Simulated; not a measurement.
# Charge state −2 of Co_Si in Si (Fd-3m), part 2 of 2

How does the lattice of Si (Fd-3m) respond to Co_Si at charge −2, and which states lie at the filling edge? The model is a cell of 72 host atoms with 1 Si taken out and 1 Co put in.

Plane-wave PAW DFT, PBEsol; relaxation and single points of a defect supercell at fixed charge in a uniform background.

So far: The structure; Relaxation, PBEsol.

In doubt: warnings of the run leave room for a lower electronic state (step 2), so energies may not be the lowest and differences between runs may mislead.

### Step 2. Relaxation, PBEsol (continued)

Level of this step: plane-wave PAW DFT, PBEsol; relaxation of all atoms of a defect supercell at fixed charge in a uniform background.

Step by step:

| step | energy less that of the first step (eV) | largest force component (eV/Å) |
| --- | --- | --- |
| 1 | 0.0000 | 1.4057 |
| 2 | -1.3223 | 0.8864 |
| 3 | -1.5998 | 0.2165 |
| 4 | -1.6274 | 0.0820 |
| 5 | -1.6337 | 0.0199 |
| 6 | -1.6341 | 0.0072 |

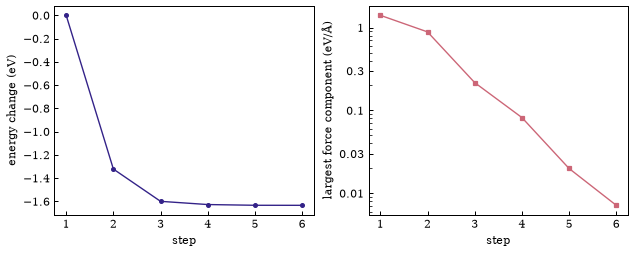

Energy and largest force along the relaxation.

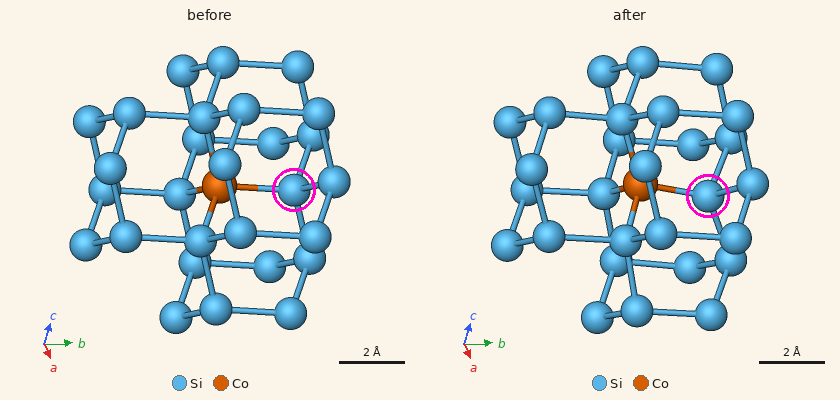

Before and after: the atoms that start within 5 Å of the centre. Si44, which moves most, is ringed if it is among them.

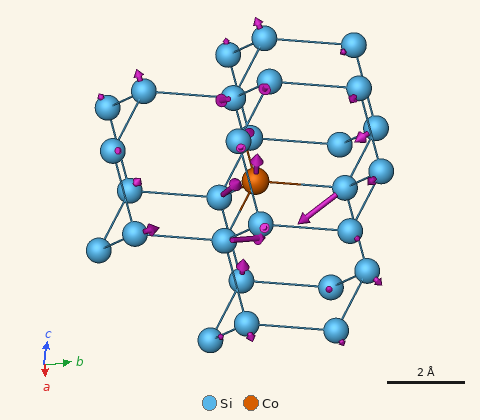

Displacements in the relaxation from the typed sites near the centre, exaggerated, the mean shift taken out; the longest in the cell stands for 0.24 Å.

The atoms that moved most (Å, from the sites as typed, ahead of the random displacement, the mean shift of all atoms taken out):

| atom | dx | dy | dz | length |
| --- | --- | --- | --- | --- |
| Si44 | -0.230 | 0.080 | -0.005 | 0.244 |
| Si60 | 0.082 | -0.229 | -0.006 | 0.244 |
| Si36 | 0.141 | 0.142 | 0.111 | 0.229 |
| Si38 | -0.073 | -0.071 | -0.089 | 0.136 |
| Co35 | 0.092 | 0.090 | -0.012 | 0.130 |
| Si33 | 0.071 | 0.071 | -0.005 | 0.100 |
| Si51 | 0.056 | -0.069 | 0.009 | 0.090 |
| Si19 | -0.069 | 0.056 | 0.010 | 0.090 |

The largest force component ends at 0.0072 eV/Å, within the tolerance of 0.01 eV/Å. The energy fell by 1.63 eV, counted from the randomly displaced start.

Neighbours of Co35 at the end:

| atom | distance (Å) |
| --- | --- |
| Si44 | 2.194 |
| Si60 | 2.194 |
| Si38 | 2.218 |
| Si36 | 2.225 |
| Si37 | 3.629 |
| Si43 | 3.742 |
| Si59 | 3.743 |
| Si19 | 3.755 |
| Si51 | 3.757 |

### Step 3. Levels and charges at this geometry

The relaxed structure is kept and the sampling changed to a 2×2×2 shifted mesh. This run also reports how far each state near the gap is spread, and the spin density at the nuclei.

The sampling is now a 2×2×2 shifted mesh.

qm2_M1.point/input.yaml

```yaml
crystal:
  checkpoint: "../qm2_M1.relax.run"
  host: checkpoint
total_charge: -2
basis:
  ecutwfc: 420
  xc_grid: 2
hamiltonian:
  xc: pbesol
kpoints:
  mp_grid: { grid: [2, 2, 2], shift: [0.5, 0.5, 0.5] }
magnetization:
  spin_polarized: true
  initial_magnetization: 1
  spin_locking: { lock_magnetization: hard }
scf:
  occupations: { method: fermi_dirac, width: 0.01 }
  max_iter: 100
output:
  forces: true
  eigenvalues: true
  charged_corrections:
    epsilon: 13.29
    static_epsilon: 13.29
    defect_position: [0.583333, 0.583333, 0.4375]
  eigenstates: { localisation: true }
  populations: true
  efg: {}
checkpoint:
  read: "../qm2_M1.relax.run"
  write: "../qm2_M1.point.run"
  compress: false
  write_wavefunctions: false
  write_every: 100000
```

Run with:

```sh
dft run input.yaml --threads 4 --pin off --max-ram 6594MiB --backend cpu --events-out ev --progress --plain --runs-dir out
```

Numbers of over 12 decimals in the logs are rounded to 6 here.

The log of the run:

```text
[...]
crystal.checkpoint: the structure is that of <dir>, a `relax` run, at its step 6: its result, under pbesol at a charge of -2 e; 72 atoms read, 0 with a starting moment; crystal.structure_sha256 for this input is
[...]
Crystal: 72 atoms, lattice volume = 1443.893 Å³
Basis set: ecut = 420 eV, 28153 PW (Γ), exchange–correlation on 160×160×216 points (8 copies of the dense FFT grid, shifted against one another)
Bands: 224, of which v1, the nominal top of the filled ones, is band 152 counted from 1 (151 counted from 0)
Symmetry: 1 space group operations
[...]
k-points: 4 of 8 (time reversal used)
[...]
Stability of the state it starts from, as read at its close in the collinear treatment: not read negative (Ritz values of 1 − χ₀K, real part plus size of imaginary part, from 0.84 to 1.1, by its mixing steps under no symmetry); [...]
Starting moments: Σ|m| = 1 μB on 72 of 72 sites; this step starts from the density that it was given
[...]
iter 1 solved again at ethr=7.35e-4 eV; its pass at ethr=3.10e-3 eV (dr2=2.23e0 eV) is discarded
[...]
SCF iter  17: F=-49204.169884 eV  HF=-49204.169884 eV  |F-HF|=2.65e-9  |Δ(HF+E_count)|=   3.50e-8  Δρ=3.43e-7 (↑2.05e-7 ↓3.43e-7)  dr2=3.70e-9  dr2_m=1.18e-10  M=1.000 μB ∫|m|=1.058 μB  ethr=3.30e-11  ⟨swp⟩=14.8  Hψ=11601  notcnv=0
SCF 1 converged in 17 iterations: F = -49204.169884 eV  dr2 = 3.70e-9
[...]
SCF converged after 17 iterations
[...]
Magnetization: 1.0000 μB (152.0000 up, 151.0000 down)
Absolute magnetization: 1.0597 μB (∫|ρ↑−ρ↓|, with the PAW one-centre terms)
[...]
Per-site moments (μB) at R_I (Å): [(0.000140169, 0.968101), (0.0013553, 0.965554), (-0.000129653, 0.968162), [... 69 left out ...]
Free energy (F): -49204.169884 eV
[...]
Internal energy: -49204.167076 eV  (E = F + TS)
E sigma→0 (E₀):  -49204.168480 eV
Entropy (-TS):   -0.002808 eV (-0.039 meV/atom)
Fermi energy:    6.796226 (↑ 6.823975, ↓ 6.748146) eV
[...]
--- Forces (eV/Å), atoms counted from 1 ---
  atom   1  Si     0.00410534     0.00619004     0.03949465
  atom   2  Si     0.03000339     0.02771632    -0.08979128
  [... 16 atoms left out ...]
  atom  19  Si    -0.13220686     0.05331698     0.49852626
  [... 7 atoms left out ...]
  atom  27  Si     0.02344914    -0.38936082     0.04344373
  [... 5 atoms left out ...]
  atom  33  Si    -0.08366484    -0.08398008    -0.14984488
  [... 1 atom left out ...]
  atom  35  Co    -0.03303438    -0.03909974    -0.01658626
  atom  36  Si     0.32529022     0.32620342     0.06899256
  atom  37  Si    -0.12179964    -0.12423057    -0.14187571
  atom  38  Si    -0.09169377    -0.08552993     0.25827683
  [... 5 atoms left out ...]
  atom  44  Si     0.27171784     0.14014523    -0.42260774
  [... 6 atoms left out ...]
  atom  51  Si     0.05233633    -0.12882206     0.50040125
  [... 8 atoms left out ...]
  atom  60  Si     0.14090135     0.27057789    -0.42340367
  [... 12 atoms left out ...]
  max |Σ_I F_I| component: 6.76e-6 eV/Å
--- PAW observables at the nuclei: V_zz in 10²¹ V/m², potentials from the cell's mean, atoms counted from 1 ---
  [... 36 lines on atoms farther from the defect left out ...]
  atom  19  Si V_zz =    +1.178004   η = 0.4054   by run symmetry: allowed
            electrostatic potential = -1358.354103 V   contact ρ = 12762.831668 e/Å³   contact ρ_s (e/Å³): all electrons +0.206770, valence +0.205034
  [... 14 lines on atoms farther from the defect left out ...]
  atom  27  Si V_zz =    +0.855637   η = 0.6401   by run symmetry: allowed
[...]
atom  33  Si V_zz =    -1.344656   η = 0.8927   by run symmetry: allowed
[...]
atom  35  Co V_zz =    -7.790010   η = 0.7134   by run symmetry: allowed
[...]
atom  36  Si V_zz =    -1.724433   η = 0.0078   by run symmetry: allowed
[...]
atom  37  Si V_zz =    +0.687299   η = 0.5168   by run symmetry: allowed
[...]
atom  38  Si V_zz =    -4.313328   η = 0.5064   by run symmetry: allowed
[...]
atom  44  Si V_zz =    -3.635541   η = 0.4855   by run symmetry: allowed
[...]
atom  51  Si V_zz =    +1.184831   η = 0.4121   by run symmetry: allowed
[...]
atom  60  Si V_zz =    -3.604974   η = 0.4850   by run symmetry: allowed
[...]
--- Charged-cell corrections in eV (Makov–Payne, q = -2.000 e, ε = 13.290) ---
[...]
E_corr1          = +0.544943  (monopole, q²α_M/2εL)
[...]
--- Band table (eV; the first three rows and the last of 8) ---
[...]
[... further k-points left out ...]
--- Löwdin populations: 72 sites ---
  site symbol       q [e]    m [muB]
     0     Si      3.9778     0.0010
     1     Si      3.9804     0.0035
  [... 16 atoms left out ...]
    18     Si      4.0104     0.0150
  [... 7 atoms left out ...]
    26     Si      3.9987     0.0147
  [... 5 atoms left out ...]
    32     Si      4.0126     0.0048
  [... 1 atom left out ...]
    34     Co     16.6640     0.3863
    35     Si      4.0029     0.0418
    36     Si      3.9928     0.0146
    37     Si      4.2022     0.0252
  [... 5 atoms left out ...]
    43     Si      4.0758     0.0510
  [... 6 atoms left out ...]
    50     Si      4.0106     0.0142
  [... 8 atoms left out ...]
    59     Si      4.0740     0.0534
  [... 12 atoms left out ...]
  spilling = 0.009533 (of n_electrons = 303.000000)
```

The job ended after 5.8 min (4 threads of Arm Neoverse V2, shared host; peak memory 6.4 GiB; 23 min of CPU time).

In the SCF lines HF is the Harris–Foulkes energy and dr2 the Hartree energy of the density residual, in eV; the loop may stop once dr2 is under the threshold and the program's other checks hold. Hψ counts applications of the Hamiltonian.

Under PBEsol at a 2×2×2 shifted mesh the largest force component on this structure is 0.50 eV/Å, so it isn't at rest in these settings.

From eigenstates.tsv, first k-point; energies on the run's zero. The participation number counts the atoms that a state is spread over, of 72; bands count from 0.

| spin | band | energy (eV) | occupation | participation | largest share on | share |
| --- | --- | --- | --- | --- | --- | --- |
| down | 145 | 5.501 | 1.00 | 47.1 | Co35 | 0.09 |
| down | 146 | 5.693 | 1.00 | 3.1 | Co35 | 0.56 |
| down | 147 | 5.814 | 1.00 | 7.1 | Co35 | 0.37 |
| down | 148 | 5.821 | 1.00 | 44.0 | Co35 | 0.10 |
| down | 149 | 5.868 | 1.00 | 10.9 | Co35 | 0.29 |
| down | 150 | 6.712 | 0.97 | 14.6 | Co35 | 0.23 |
| down | 151 | 6.858 | 0.00 | 51.0 | Co35 | 0.07 |
| down | 152 | 6.941 | 0.00 | 12.3 | Co35 | 0.25 |
| down | 153 | 7.147 | 0.00 | 53.6 | Co35 | 0.05 |
| down | 154 | 7.292 | 0.00 | 58.7 | Co35 | 0.04 |
| down | 155 | 7.321 | 0.00 | 10.3 | Co35 | 0.26 |
| up | 146 | 5.548 | 1.00 | 4.6 | Co35 | 0.46 |
| up | 147 | 5.670 | 1.00 | 4.1 | Co35 | 0.48 |
| up | 148 | 5.786 | 1.00 | 48.3 | Co35 | 0.09 |
| up | 149 | 5.830 | 1.00 | 64.2 | Co35 | 0.03 |
| up | 150 | 6.614 | 1.00 | 13.7 | Co35 | 0.23 |
| up | 151 | 6.779 | 0.99 | 12.6 | Co35 | 0.23 |
| up | 152 | 6.857 | 0.04 | 58.0 | Co35 | 0.04 |
| up | 153 | 7.122 | 0.00 | 57.3 | Si5 | 0.03 |
| up | 154 | 7.169 | 0.00 | 10.6 | Co35 | 0.25 |
| up | 155 | 7.271 | 0.00 | 60.8 | Si72 | 0.03 |
| up | 156 | 7.531 | 0.00 | 55.3 | Si7 | 0.03 |

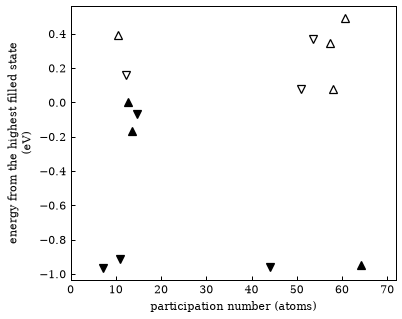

States next to the filling edge at the first k-point: energy against spread. Filled marks are occupied, open marks empty; triangles up and down are the spins.

Löwdin populations of the atoms near the centre, and their excess over far atoms of the same element, which can also hold differences between inequivalent host sites (the log counts sites from 0):

| atom | distance from the centre (Å) | electrons | excess |
| --- | --- | --- | --- |
| Co35 | 0.13 | 16.664 | - |
| Si36 | 2.12 | 4.003 | 0.018 |
| Si60 | 2.18 | 4.074 | 0.089 |
| Si44 | 2.18 | 4.076 | 0.091 |
| Si38 | 2.33 | 4.202 | 0.217 |
| Si33 | 3.74 | 4.013 | 0.027 |
| Si51 | 3.75 | 4.011 | 0.025 |
| Si19 | 3.75 | 4.010 | 0.025 |

The largest moments in the atoms' spheres: Co35 0.36, Si4 0.01, Si12 0.01, Si28 0.01, Si36 0.01, Si11 0.01 μB.

Contact couplings A = (2/3) μ0 ge μB gN μN ρs / (2S h), for each element's most abundant magnetic isotope:

| atom | isotope | distance from the centre (Å) | contact spin density (e/Å³) | A (MHz) |
| --- | --- | --- | --- | --- |
| Si4 | 29Si | 5.92 | 0.351 | -46.2 |
| Si60 | 29Si | 2.18 | 0.229 | -30.1 |
| Si36 | 29Si | 2.12 | 0.229 | -30.1 |
| Si44 | 29Si | 2.18 | 0.216 | -28.4 |
| Si12 | 29Si | 5.91 | 0.210 | -27.6 |
| Si28 | 29Si | 5.91 | 0.207 | -27.3 |
| Si19 | 29Si | 3.75 | 0.207 | -27.2 |
| Si51 | 29Si | 3.75 | 0.201 | -26.4 |
| Si40 | 29Si | 5.87 | 0.156 | -20.6 |
| Si43 | 29Si | 3.80 | 0.150 | -19.7 |

From the caveats of place-levels on the PBEsol run of this state at a 2×2×2 shifted mesh, each cut to its opening words:

- charge −2 (1 μB): how wide its charge is, is not read beside other atoms or cores, and a band state would take no correction
- charge −2 (1 μB): a band-filling correction moves a carrier to the host's band edge, which changes its energy by -0.456 eV
- charge −2 (1 μB): the far atoms show a dipole or second moment of the defect's charge, for which the correction takes or leaves out 0.051 eV: further moments aren't read, and [...]
- charge −2 (1 μB): its moments are held at its close (magnetization.spin_locking), by a field of 0.038 eV a Bohr magneton, and its energy and levels are of the state that this [...]

### Step 4. Results

```json
{
 "charge": "−2",
 "total moment": "1.00 μB, locked in the input",
 "energy gained in the first finished relaxation of this state as set up": "1.63 eV, from the randomly displaced start",
 "largest displacement from the ideal sites": "0.24 Å",
 "neighbours of Co35": "Si 2.19, Si 2.19, Si 2.22, Si 2.22, Si 3.63, Si 3.74, Si 3.74, Si 3.75, Si 3.76 Å",
 "move of Co35 off its site": "0.13 Å",
 "states at the filling edge": "filled in part"
}
```

In words: At charge −2 the cell relaxes by 1.63 eV from its start (a figure that depends in part on that start) in its first finished relaxation; after the last one (PBEsol) atoms stand up to 0.24 Å from the ideal sites. place-levels (PBEsol) holds charge −2 at 1 μB, and puts (−1/−2) at 0.46 eV (with band filling) (no change of the lowest state) above the valence top, with a gap of 0.46 eV. The energy fell by 1.634 eV from the randomly displaced start; against the sites as typed, Si44 ends farthest off, by 0.24 Å, once the mean shift is taken out. Under PBEsol at a 2×2×2 shifted mesh, some levels at the filling edge are filled in part, under a smearing of 0.01 eV. Under PBEsol at a 2×2×2 shifted mesh, the place-levels run that reads this state adds a band-filling term of -0.46 eV, which it does where it finds carriers beyond a band edge of the host. Limits: PBEsol makes the gap too small and tends to spread out bound carriers; force components of up to 0.50 eV/Å remain in a run at the final settings.

[Logs are printed without paths, hosts, clocks, repeated set-up lines and the standing remarks that a program may print on its own settings, such as how far it seeks lower states.]

[Hosts, paths, dates, database ids (printed as entryN), source tags and the programs' standing remarks are cut or masked in the printed files.]

[A defect's name tells the site on which it was built; relaxed atoms can leave that site.]

[For some hosts the program warned that the k-mesh of the response run may be too coarse for force constants and the static dielectric constant; such warnings are not shown here.]
